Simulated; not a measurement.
**AlNH (doublet): wave-function methods side by side at distance Al1–N2 = 3.173 Å, 6-31G**

How much of the correlation energy of AlNH (doublet) does each wave-function method recover here?

The runs use an electronic-structure code, Gaussian basis; 6-31G, core rule «outside noble gas», up to 6 orbitals frozen.

To be run: UHF; CCSD(T) on natural orbitals of UHF; CCSD(T) on UHF; BCCD(T) on natural orbitals of UHF; CISD; CCSDT(Q) on natural orbitals of UHF; CCSDT(Q) on UHF; CCSDTQ on natural orbitals of UHF; CCSDTQ on UHF; CASSCF and MRCISD+Q, 3 electrons in 3 orbitals; CASSCF and NEVPT2, 3 electrons in 3 orbitals; CASSCF and MRCISD+Q, 9 electrons in 9 orbitals; CASSCF and NEVPT2, 9 electrons in 9 orbitals; Full CI.

10 further runs of the same task are left out: 7 for a known fault of the program, 3 that didn't finish.

## Step 1: The geometry

The geometry derives from a PBE0/def2-TZVP stationary point (not a proven minimum). One bond is set to the value named and the two fragments are kept rigid.

3 atoms, charge 0, spin multiplicity 2.

Atoms are counted from 1 here; the program's logs count them from 0.

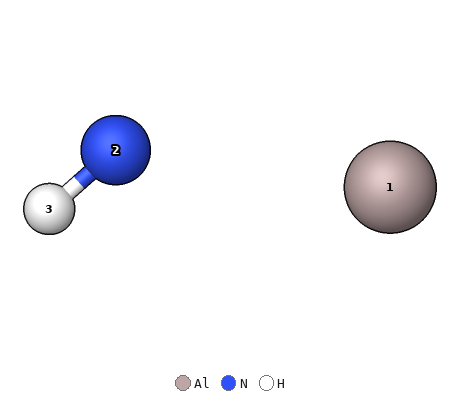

The structure; aluminium light grey, nitrogen blue, hydrogen white; atoms are numbered from 1 in the order of the file.

In the tables R marks a restricted open-shell determinant and U an unrestricted one; 'valence' is the active space of 9 electrons in 9 orbitals; 'pair' is the active space of 3 electrons in 3 orbitals; energies count from the table's Hartree-Fock row.

## Step 2: UHF

Contents of in.yaml:

```yaml
crystal:
  periodic: [false, false, false]
  atoms:
    - {symbol: Al, position_ang: [0.000000, -0.068405, 2.349548]}
    - {symbol: N, position_ang: [0.000000, -0.322871, -0.813232]}
    - {symbol: H, position_ang: [0.000000, 0.391276, -1.536317]}
basis:
  gaussian: {orbitals: 6-31G}
magnetization: {spin_polarized: true, initial_magnetization: 1}
hamiltonian: {xc: hf}
output: {orbitals: {seedname: orbitals}}
```

The run is started by

```bash
$ dft run in.yaml --threads 1 --pin off --events-out ev --progress --plain --max-ram 4096MiB --backend cpu
```

Output:

```text
Functional definition: HF
  name "HF"
  cite "Fock, Z. Phys. 61, 126 (1930) doi:10.1007/BF01340294"
  parent pbe
  exchange = exact_x
  correlation = 0
302 factors; integrals over basis functions are off by at most 3.0e-4 eV
mean field evaluation 1: about -8070.6844 eV, gradient 2.2e1 eV
mean field evaluation 2: about -8070.6959 eV, gradient 2.2e1 eV
mean field evaluation 4: about -8073.9690 eV, gradient 3.8e0 eV
mean field evaluation 8: about -8074.0080 eV, gradient 1.6e0 eV
mean field evaluation 16: about -8076.3517 eV, gradient 3.7e-2 eV
mean field evaluation 32: about -8076.3814 eV, gradient 1.9e-2 eV
mean field evaluation 64: about -8071.1100 eV, gradient 1.5e1 eV
mean field evaluation 96: about -8076.2561 eV, gradient 3.5e-1 eV
mean field evaluation 128: about -8076.3397 eV, gradient 5.6e-1 eV
mean field evaluation 160: about -8076.3511 eV, gradient 1.3e-1 eV
mean field evaluation 192: about -8075.3402 eV, gradient 4.4e-2 eV
mean field evaluation 224: about -8074.5147 eV, gradient 9.0e0 eV
mean field evaluation 256: about -8076.2167 eV, gradient 2.6e0 eV
mean field evaluation 288: about -8076.1734 eV, gradient 3.8e-1 eV
mean field evaluation 320: about -8074.8593 eV, gradient 3.0e0 eV
mean field evaluation 352: about -8074.5568 eV, gradient 2.2e-1 eV
mean field evaluation 384: about -8070.6864 eV, gradient 2.2e1 eV
mean field evaluation 416: about -8073.9775 eV, gradient 2.7e-4 eV
mean field evaluation 448: about -8075.3415 eV, gradient 3.4e-4 eV
mean field -8076.38145794 eV, -296.8015442114 hartree, gradient 4.7e-6 eV, S^2 1.738234; 8 other end points of the search recorded, 0 dependent functions left out
reference -8076.38145794 eV, -296.8015442114 hartree; 11, 10 occupied and 13, 14 virtual orbitals, 302 factors
Total energy: -8076.38145794 eV, -296.8015442114 hartree
```

It took 0.72 s on 1 thread of AMD EPYC 7R13, shared host.

From the report: ⟨S²⟩ of the determinant 1.738 (pure doublet: 0.75). The determinant is far from a pure spin state, so its energy mixes those of several spin states (harmless only where they are near-degenerate, as at dissociation).

## Step 3: CCSD(T) on natural orbitals of UHF

Edit in.yaml of step 2 so:

```diff
@@ -8,4 +8,4 @@
   gaussian: {orbitals: 6-31G}
-magnetization: {spin_polarized: true, initial_magnetization: 1}
-hamiltonian: {xc: hf}
-output: {orbitals: {seedname: orbitals}}
+magnetization: {spin_polarized: false, initial_magnetization: 1}
+correlation: {method: ccsd_t, electrons: outside_noble_gas}
+output: {forces: true}
```

Same command.

Output (excerpt; [...] marks lines left out):

```text
Functional definition: HF
  name "HF"
  cite "Fock, Z. Phys. 61, 126 (1930) doi:10.1007/BF01340294"
  parent pbe
[...]
302 factors; integrals over basis functions are off by at most 3.0e-4 eV
[...]
mean field -8074.55611875 eV, -296.7344642334 hartree, gradient 2.5e-6 eV, S^2 0.750000; 17 other end points of the search recorded, 0 dependent functions left out
[...]
determinant -8074.55611875 eV, -296.7344642334 hartree, with singles and doubles -8079.01093337 eV, -296.8981756512 hartree
determinant -8073.98868213 eV, -296.7136113222 hartree, with singles and doubles -8078.29898579 eV, -296.8720120599 hartree
determinant -8073.56584014 eV, -296.6980721657 hartree, with singles and doubles -8076.73041492 eV, -296.8143681440 hartree
determinant -8073.43218539 eV, -296.6931604441 hartree, with singles and doubles -8076.71388290 eV, -296.8137606033 hartree
[...]
6 core orbitals not correlated: weight in the atoms' cores, before any rotation towards them, 1.000 or more for the frozen orbitals, at most 0.000 for the correlated occupied ones
reference -8072.71295043 eV, -296.6667290469 hartree; 5, 4 occupied and 13, 14 virtual orbitals, 302 factors
second order -4.95838933 eV of doubles, -1.31173123 eV of singles
cycle   1  -6.42046229 eV  change    2.2e-7 eV  update   2.2e-6
[...]
cycle  26  -6.42045346 eV  change    1.4e-9 eV  update   6.1e-9
perturbative correction -0.15049428 eV, -0.0055305629 hartree
WARN: these amplitudes may be one of several solutions (largest doubles amplitude 0.22, level shift 5.94 eV)
[...]
Total energy: -8079.28389818 eV, -296.9082069227 hartree
Atom 0 at     0.000000    -0.068405     2.349548 Å, force     0.000000     0.043851    -0.827284 eV/Å
Atom 1 at     0.000000    -0.322871    -0.813232 Å, force    -0.000000    -1.432613     1.744442 eV/Å
Atom 2 at     0.000000     0.391276    -1.536317 Å, force     0.000000     1.388762    -0.917157 eV/Å
Dipole moment:     0.000000     0.281292     0.042452 e Å
```

Run time: 4.1 s. Hardware: 1 thread of AMD EPYC 7R13, shared host.

From the report: correlation -6.5709 eV; T1 0.159; largest double amplitude 0.22. The report flags that the cluster equations may have other roots.

## Step 4: CCSD(T) on UHF

Edit in.yaml of step 3 so:

```diff
@@ -8,3 +8,3 @@
   gaussian: {orbitals: 6-31G}
-magnetization: {spin_polarized: false, initial_magnetization: 1}
+magnetization: {spin_polarized: true, initial_magnetization: 1}
 correlation: {method: ccsd_t, electrons: outside_noble_gas}
```

Same command.

Output (excerpt; [...] marks lines left out):

```text
Functional definition: HF
  name "HF"
  cite "Fock, Z. Phys. 61, 126 (1930) doi:10.1007/BF01340294"
  parent pbe
[...]
302 factors; integrals over basis functions are off by at most 3.0e-4 eV
[...]
mean field -8076.38145794 eV, -296.8015442114 hartree, gradient 1.8e-6 eV, S^2 1.738234; 28 other end points of the search recorded, 0 dependent functions left out
determinant -8076.38145794 eV, -296.8015442114 hartree, with singles and doubles -8079.14146925 eV, -296.9029727562 hartree
determinant -8076.35168607 eV, -296.8004501151 hartree, with singles and doubles -8079.07969597 eV, -296.9007026298 hartree
determinant -8075.98343241 eV, -296.7869170428 hartree, with singles and doubles -8078.77269181 eV, -296.8894204352 hartree
determinant -8075.34148051 eV, -296.7633257456 hartree, with singles and doubles -8078.65698828 eV, -296.8851684088 hartree
[...]
6 core orbitals not correlated: weight in the atoms' cores, before any rotation towards them, 1.000 or more for the frozen orbitals, at most 0.000 for the correlated occupied ones
reference -8076.38145794 eV, -296.8015442114 hartree; 5, 4 occupied and 13, 14 virtual orbitals, 302 factors
second order -2.03511630 eV of doubles, -0.00000000 eV of singles
cycle   1  -2.82805995 eV  change    5.7e-7 eV  update   4.0e-6
[...]
cycle  12  -2.82804867 eV  change    8.8e-9 eV  update   1.4e-8
perturbative correction -0.05380138 eV, -0.0019771642 hartree
[...]
Total energy: -8079.26330800 eV, -296.9074502475 hartree
Atom 0 at     0.000000    -0.068405     2.349548 Å, force     0.000000     0.028375    -0.886490 eV/Å
Atom 1 at     0.000000    -0.322871    -0.813232 Å, force    -0.000000    -1.375143     1.808574 eV/Å
Atom 2 at     0.000000     0.391276    -1.536317 Å, force     0.000000     1.346768    -0.922084 eV/Å
Dipole moment:     0.000000     0.284147     0.070933 e Å
```

Run time: 4.3 s. Hardware: 1 thread of AMD EPYC 7R13, shared host.

From the report: ⟨S²⟩ of the determinant 1.738 (pure doublet: 0.75); correlation -2.8819 eV; T1 0.108; largest double amplitude 0.17. The determinant is far from a pure spin state, so its energy mixes those of several spin states (harmless only where they are near-degenerate, as at dissociation).

## Step 5: BCCD(T) on natural orbitals of UHF

Edit in.yaml of step 4 so:

```diff
@@ -8,4 +8,3 @@
   gaussian: {orbitals: 6-31G}
-magnetization: {spin_polarized: true, initial_magnetization: 1}
-correlation: {method: ccsd_t, electrons: outside_noble_gas}
-output: {forces: true}
+magnetization: {spin_polarized: false, initial_magnetization: 1}
+correlation: {method: bccd_t, electrons: outside_noble_gas}
```

Same command.

Output (excerpt; [...] marks lines left out):

```text
Functional definition: HF
  name "HF"
  cite "Fock, Z. Phys. 61, 126 (1930) doi:10.1007/BF01340294"
  parent pbe
[...]
302 factors; integrals over basis functions are off by at most 3.0e-4 eV
[...]
mean field -8074.55611875 eV, -296.7344642334 hartree, gradient 2.5e-6 eV, S^2 0.750000; 17 other end points of the search recorded, 0 dependent functions left out
[...]
determinant -8074.55611875 eV, -296.7344642334 hartree, with singles and doubles -8079.01093337 eV, -296.8981756512 hartree
determinant -8073.98868213 eV, -296.7136113222 hartree, with singles and doubles -8078.29898579 eV, -296.8720120599 hartree
determinant -8073.56584014 eV, -296.6980721657 hartree, with singles and doubles -8076.73041492 eV, -296.8143681440 hartree
determinant -8073.43218539 eV, -296.6931604441 hartree, with singles and doubles -8076.71388290 eV, -296.8137606033 hartree
[...]
determinant -8072.71295043 eV, -296.6667290469 hartree, with singles and doubles -8079.13341294 eV, -296.9026766922 hartree
determinant -8074.55611875 eV, -296.7344642334 hartree, with singles and doubles -8079.10128807 eV, -296.9014961251 hartree
the reference fills the natural orbitals of an unrestricted determinant, so it is not stationary
unrestricted determinant -8076.38145794 eV, -296.8015442114 hartree, S^2 1.7382
6 core orbitals not correlated: weight in the atoms' cores, before any rotation towards them, 1.000 or more for the frozen orbitals, at most 0.000 for the correlated occupied ones
reference -8072.71295043 eV, -296.6667290469 hartree; 5, 4 occupied and 13, 14 virtual orbitals, 302 factors
second order -4.95838933 eV of doubles, -1.31173123 eV of singles
cycle   1  -6.52637689 eV  change   -1.1e-1 eV  update   8.4e-2
[...]
cycle  34  -6.47398611 eV  change    1.4e-6 eV  update   4.0e-6
perturbative correction -0.07634730 eV, -0.0028057117 hartree
WARN: these amplitudes may be one of several solutions (largest doubles amplitude 0.15, level shift 5.94 eV)
Total energy: -8079.26328384 eV, -296.9074493598 hartree
```

It took 3.4 s on 1 thread of AMD EPYC 7R13, shared host.

From the report: correlation -6.5503 eV; largest double amplitude 0.15. The report flags that the cluster equations may have other roots.

## Step 6: CISD

Edit in.yaml of step 5 so:

```diff
@@ -9,2 +9,2 @@
 magnetization: {spin_polarized: false, initial_magnetization: 1}
-correlation: {method: bccd_t, electrons: outside_noble_gas}
+correlation: {active_space: {ras: {orbitals: [4, 1, 13], electrons: 9, max_holes: 2, max_particles: 2}, fixed_orbitals: true}}
```

Same command.

Output (excerpt; [...] marks lines left out):

```text
Functional definition: HF
  name "HF"
  cite "Fock, Z. Phys. 61, 126 (1930) doi:10.1007/BF01340294"
  parent pbe
[...]
302 factors; integrals over basis functions are off by at most 3.0e-4 eV
[...]
mean field -8074.55611875 eV, -296.7344642334 hartree, gradient 2.5e-6 eV, S^2 0.750000; 16 other end points of the search recorded, 0 dependent functions left out
reference -8074.55611875 eV, -296.7344642334 hartree; 11, 10 occupied and 13, 14 virtual orbitals, 302 factors
state -8078.53422594 eV, -296.8806569762 hartree
Total energy: -8078.53422594 eV, -296.8806569762 hartree
```

Run time: 0.9 s. Hardware: 1 thread of AMD EPYC 7R13, shared host.

From the report: 4,292 determinants.

## Step 7: CCSDT(Q) on natural orbitals of UHF

Edit in.yaml of step 6 so:

```diff
@@ -9,2 +9,2 @@
 magnetization: {spin_polarized: false, initial_magnetization: 1}
-correlation: {active_space: {ras: {orbitals: [4, 1, 13], electrons: 9, max_holes: 2, max_particles: 2}, fixed_orbitals: true}}
+correlation: {method: ccsdt_q, electrons: outside_noble_gas}
```

The command is unchanged.

Output (excerpt; [...] marks lines left out):

```text
Functional definition: HF
  name "HF"
  cite "Fock, Z. Phys. 61, 126 (1930) doi:10.1007/BF01340294"
  parent pbe
[...]
500 factors; integrals over basis functions are off by at most 1.1e-7 eV
[...]
mean field -8074.55610888 eV, -296.7344638708 hartree, gradient 2.4e-6 eV, S^2 0.750000; 17 other end points of the search recorded, 0 dependent functions left out
[...]
determinant -8074.55610888 eV, -296.7344638708 hartree, with singles and doubles -8079.01093474 eV, -296.8981757013 hartree
determinant -8073.98868627 eV, -296.7136114744 hartree, with singles and doubles -8078.29896099 eV, -296.8720111485 hartree
determinant -8073.56587356 eV, -296.6980733939 hartree, with singles and doubles -8076.73046051 eV, -296.8143698193 hartree
determinant -8073.43222228 eV, -296.6931617999 hartree, with singles and doubles -8076.71393365 eV, -296.8137624684 hartree
[...]
determinant -8072.71292106 eV, -296.6667279675 hartree, with singles and doubles -8079.13342087 eV, -296.9026769837 hartree
determinant -8074.55610888 eV, -296.7344638708 hartree, with singles and doubles -8079.10129564 eV, -296.9014964033 hartree
the reference fills the natural orbitals of an unrestricted determinant, so it is not stationary
unrestricted determinant -8076.38146898 eV, -296.8015446171 hartree, S^2 1.7382
6 core orbitals not correlated: weight in the atoms' cores, before any rotation towards them, 1.000 or more for the frozen orbitals, at most 0.000 for the correlated occupied ones
reference -8072.71292106 eV, -296.6667279675 hartree; 5, 4 occupied and 13, 14 virtual orbitals, 500 factors
second order -4.95848006 eV of doubles, -1.31176025 eV of singles
cycle   1  -6.42049668 eV  change    3.1e-6 eV  update   4.1e-2
[...]
cycle  57  -6.60024413 eV  change    1.5e-7 eV  update   1.6e-7
perturbative correction -0.03719284 eV, -0.0013668115 hartree
WARN: these amplitudes may be one of several solutions (largest doubles amplitude 0.31, level shift 5.94 eV)
Total energy: -8079.35035802 eV, -296.9106492769 hartree
```

Run time: 8 s. Hardware: 1 thread of AMD EPYC 7R13, shared host.

From the report: correlation -6.6374 eV; T1 0.124; largest double amplitude 0.31. The report flags that the cluster equations may have other roots.

## Step 8: CCSDT(Q) on UHF

Edit in.yaml of step 7 so:

```diff
@@ -8,3 +8,3 @@
   gaussian: {orbitals: 6-31G}
-magnetization: {spin_polarized: false, initial_magnetization: 1}
+magnetization: {spin_polarized: true, initial_magnetization: 1}
 correlation: {method: ccsdt_q, electrons: outside_noble_gas}
```

Launched as before.

Output (excerpt; [...] marks lines left out):

```text
Functional definition: HF
  name "HF"
  cite "Fock, Z. Phys. 61, 126 (1930) doi:10.1007/BF01340294"
  parent pbe
[...]
500 factors; integrals over basis functions are off by at most 1.1e-7 eV
[...]
mean field -8076.38146898 eV, -296.8015446171 hartree, gradient 1.1e-6 eV, S^2 1.738234; 28 other end points of the search recorded, 0 dependent functions left out
determinant -8076.38146898 eV, -296.8015446171 hartree, with singles and doubles -8079.14148815 eV, -296.9029734508 hartree
determinant -8076.35169930 eV, -296.8004506014 hartree, with singles and doubles -8079.07971345 eV, -296.9007032722 hartree
determinant -8075.98344588 eV, -296.7869175381 hartree, with singles and doubles -8078.77270854 eV, -296.8894210500 hartree
determinant -8075.34151179 eV, -296.7633268953 hartree, with singles and doubles -8078.65702303 eV, -296.8851696858 hartree
[...]
determinant -8075.98344588 eV, -296.7869175381 hartree, with singles and doubles -8078.81012382 eV, -296.8907960364 hartree
determinant -8075.34151179 eV, -296.7633268953 hartree, with singles and doubles -8079.03204163 eV, -296.8989513653 hartree
determinant -8074.55753316 eV, -296.7345162118 hartree, with singles and doubles -8079.07019706 eV, -296.9003535516 hartree
6 core orbitals not correlated: weight in the atoms' cores, before any rotation towards them, 1.000 or more for the frozen orbitals, at most 0.000 for the correlated occupied ones
reference -8076.38146898 eV, -296.8015446171 hartree; 5, 4 occupied and 13, 14 virtual orbitals, 500 factors
second order -2.03514738 eV of doubles, -0.00000000 eV of singles
cycle   1  -2.46190409 eV  change   -4.3e-1 eV  update   7.1e-2
[...]
cycle  12  -2.94207476 eV  change    2.2e-7 eV  update   1.4e-7
perturbative correction -0.01566455 eV, -0.0005756614 hartree
Total energy: -8079.33920829 eV, -296.9102395317 hartree
```

Wall time 12 s (1 thread of AMD EPYC 7R13, shared host).

From the report: ⟨S²⟩ of the determinant 1.738 (pure doublet: 0.75); correlation -2.9577 eV; T1 0.151; largest double amplitude 0.43. The determinant is far from a pure spin state, so its energy mixes those of several spin states (harmless only where they are near-degenerate, as at dissociation).

## Step 9: CCSDTQ on natural orbitals of UHF

Edit in.yaml of step 8 so:

```diff
@@ -8,3 +8,3 @@
   gaussian: {orbitals: 6-31G}
-magnetization: {spin_polarized: true, initial_magnetization: 1}
-correlation: {method: ccsdt_q, electrons: outside_noble_gas}
+magnetization: {spin_polarized: false, initial_magnetization: 1}
+correlation: {method: ccsdtq, electrons: outside_noble_gas}
```

The run is started by

```bash
$ dft run in.yaml --threads 2 --pin off --events-out ev --progress --plain --max-ram 24576MiB --backend cuda --devices 0, --max-vram 18GiB
```

Output (excerpt; [...] marks lines left out):

```text
Functional definition: HF
  name "HF"
  cite "Fock, Z. Phys. 61, 126 (1930) doi:10.1007/BF01340294"
  parent pbe
[...]
500 factors; integrals over basis functions are off by at most 1.1e-7 eV
[...]
mean field -8074.55610888 eV, -296.7344638708 hartree, gradient 2.3e-6 eV, S^2 0.750000; 17 other end points of the search recorded, 0 dependent functions left out
[...]
determinant -8074.55610888 eV, -296.7344638708 hartree, with singles and doubles -8079.01093452 eV, -296.8981756934 hartree
determinant -8073.98868627 eV, -296.7136114744 hartree, with singles and doubles -8078.29895691 eV, -296.8720109988 hartree
determinant -8073.56587356 eV, -296.6980733939 hartree, with singles and doubles -8076.73045532 eV, -296.8143696284 hartree
determinant -8073.43222228 eV, -296.6931617999 hartree, with singles and doubles -8076.71393199 eV, -296.8137624075 hartree
[...]
determinant -8072.71292104 eV, -296.6667279670 hartree, with singles and doubles -8079.13342404 eV, -296.9026771003 hartree
determinant -8074.55610888 eV, -296.7344638708 hartree, with singles and doubles -8079.10129580 eV, -296.9014964091 hartree
the reference fills the natural orbitals of an unrestricted determinant, so it is not stationary
unrestricted determinant -8076.38146898 eV, -296.8015446171 hartree, S^2 1.7382
6 core orbitals not correlated: weight in the atoms' cores, before any rotation towards them, 1.000 or more for the frozen orbitals, at most 0.000 for the correlated occupied ones
reference -8072.71292104 eV, -296.6667279670 hartree; 5, 4 occupied and 13, 14 virtual orbitals, 500 factors
second order -4.95848008 eV of doubles, -1.31176026 eV of singles
cycle   1  -6.42049610 eV  change    6.9e-6 eV  update   4.2e-2
[...]
cycle  55  -6.62105467 eV  change   -1.3e-7 eV  update   5.0e-7
WARN: these amplitudes may be one of several solutions (largest doubles amplitude 0.31, level shift 5.94 eV)
Total energy: -8079.33397571 eV, -296.9100472382 hartree
```

Run time: 49 s. Hardware: 1 × H100 (card shared with other runs) with 2 threads of AMD EPYC 7R13, shared host; peak host memory 0.88 GiB.

From the report: correlation -6.6211 eV; T1 0.123; largest double amplitude 0.31. The report flags that the cluster equations may have other roots.

(Continued in part 2 of 2.)
